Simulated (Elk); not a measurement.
# KCl: the dielectric function

Sylvite (KCl), cubic, space group Fm3̄m (No. 225); a = 6.293 Å. The run used PBEsol in Elk, for independent particles, on a mesh of 13 × 13 × 13 k-points, with Lorentzian lines of 0.20 eV full width, widened afterwards by a Gaussian of 0.40 eV to dampen the ripples of the k-mesh.

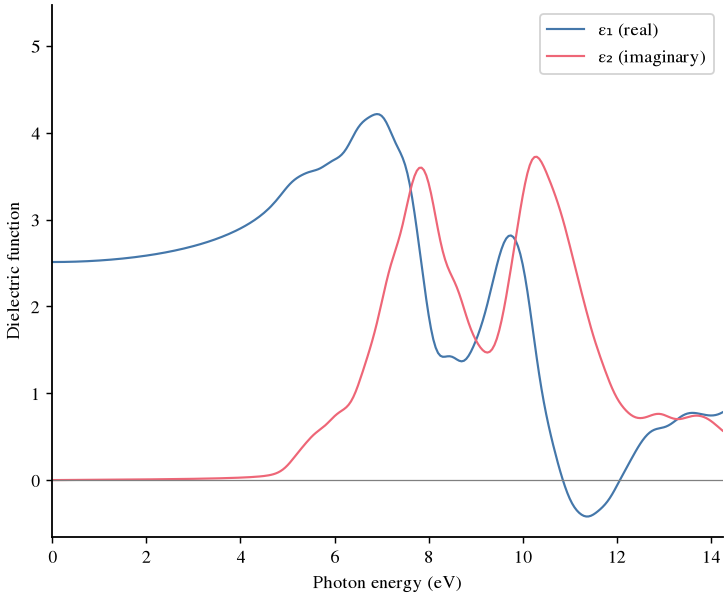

**What refractive index does the plot give for light well below the gap?** √2.51 = 1.58.

**At which photon energy is ε₂ largest?** At 10.3 eV, though the peak at 7.8 eV comes close.

Weak waves in the curves can still stem from the k-mesh. The attraction between electron and hole is left out; with a gap this wide it binds excitons that shape the first part of a measured spectrum. Local fields are left out too. The gap of PBEsol is as a rule too small: direct transitions that show just above it here may need more energy in the real crystal.

Unless a measurement is named, the values are calculated.

Measured cost of this study's runs, whether or not they are used above (Elk, PBEsol, LAPW, KCl, 2 atoms, k-mesh 13×13×13), all on 4 threads of Intel Xeon Platinum 8259CL at 2.50GHz (Skylake/Cascade Lake), shared host:

| run | wall time |
| --- | --- |
| SCF | 15 s |
| independent-particle spectrum | 3.9 s |

Each time is that of one step. Some steps read the files of earlier runs, which need not all be listed here.
